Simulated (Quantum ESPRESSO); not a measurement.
The N K edge of atom 1 in BN (Qingsongite, F-43m), with 4 B at 1.57 Å (tetrahedral, site symmetry -43m), was computed in 2 ways: full core hole (charged cell) and no core hole. Program and functional: Quantum ESPRESSO XSpectra, LDA, Lorentzian half width 0.3 eV up to 4 eV, rising linearly to 2.5 eV at 25 eV; cells of 2 and 16 atoms (the run without a hole in the smaller).

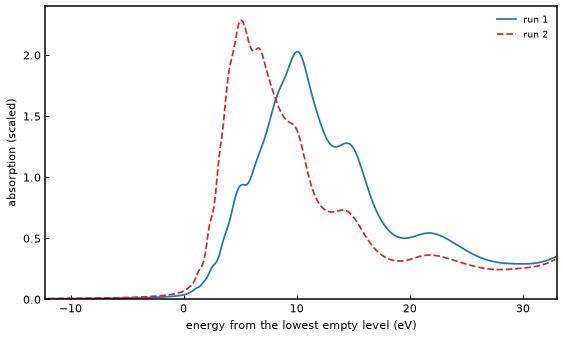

Each run is counted from its own lowest empty level or Fermi level and scaled to a mean of 1 over its first 20 eV. (XSpectra's own axis starts at xe0, in the gap; it has been shifted.)

Q: Which run is which?

Run 1: no core hole (area from −2 to 6 eV 2.7, main maxima 10.1 eV (2.03), 14.5 eV (1.28) and 21.7 eV (0.54)). Run 2: full core hole (charged cell) (area from −2 to 6 eV 6.9, main maxima 5.1 eV (2.29) and 21.8 eV (0.36)). With each curve scaled to its own mean, the area from −2 to 6 eV with the hole is 6.9 against 2.7, and the centre of weight from −1 to 20 eV moves by -2.3 eV: the hole pulls the absorber's empty states down.

Measured cost of this study's runs, whether or not they are used above (LDA, BN, cutoff 46 Ry), on shared hosts:

| program | run | atoms | k-mesh | core hole | hardware | wall time |
| --- | --- | --- | --- | --- | --- | --- |
| Quantum ESPRESSO's pw.x | SCF | 2 | 13×13×13 | – | 8 MPI ranks of Arm Neoverse V2 | 1.4 s |
| Quantum ESPRESSO's xspectra.x | a stored spectrum broadened anew | 2 | 11×11×11 | – | 1 thread of Arm Neoverse V2 | 7.8 s |
| Quantum ESPRESSO's pw.x | SCF | 16 | 4×4×4 | FCH | 8 MPI ranks of Arm Neoverse V2 | 5.9 s |
| Quantum ESPRESSO's xspectra.x | a stored spectrum broadened anew | 16 | 6×6×6 | FCH | 1 thread of Arm Neoverse V2 | 2.5 s |

Each time is that of one step. Some steps read the files of earlier runs, which need not all be listed here.

[Hosts, paths, dates, database ids (printed as entryN), source tags and the programs' standing remarks are cut or masked in the printed files.]

[Lists of maxima count a maximum above −3 eV only where it reaches 4 % of the highest in the window and stands out from its surroundings by 2 % of it (1.5 % where it reaches 55 %); shoulders and weaker maxima are passed over, and of the rest the first, up to two pre-edge ones and the few strongest are named.]

[This study's Quantum ESPRESSO runs used version 7.5.]
